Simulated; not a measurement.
# Relaxation around P on the Si site in Si₃N₄

P on the Si site in Si₃N₄, a crystal with space group P6₃/m: neutral, in a supercell of 126 atoms whose total spin moment was set to 1 μB. The atoms were relaxed with PBEsol.

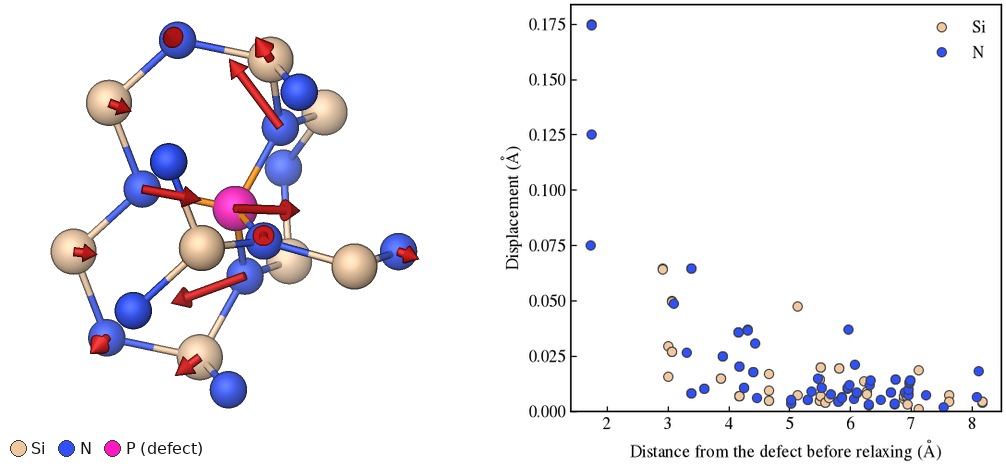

Left: the surroundings of the defect before relaxing, with arrows 9 times as long as the displacements. Right: how far each other atom moves.

The nearest neighbours of the P atom are four N. Their distance from it stays at 1.74 Å. P itself leaves the site's centre by 0.16 Å. The largest displacement of another atom is 0.17 Å; beyond 4.4 Å, half the shortest distance between a defect and its periodic image, no atom moves by more than 0.05 Å.

Cost of the run (relaxation of atoms, PBEsol, spin-polarised, Si53PN72, 126 atoms, k-mesh 1×1×1, cutoff 420 eV): 8.5 min of wall time on 8 threads of Arm Neoverse V2, shared host.
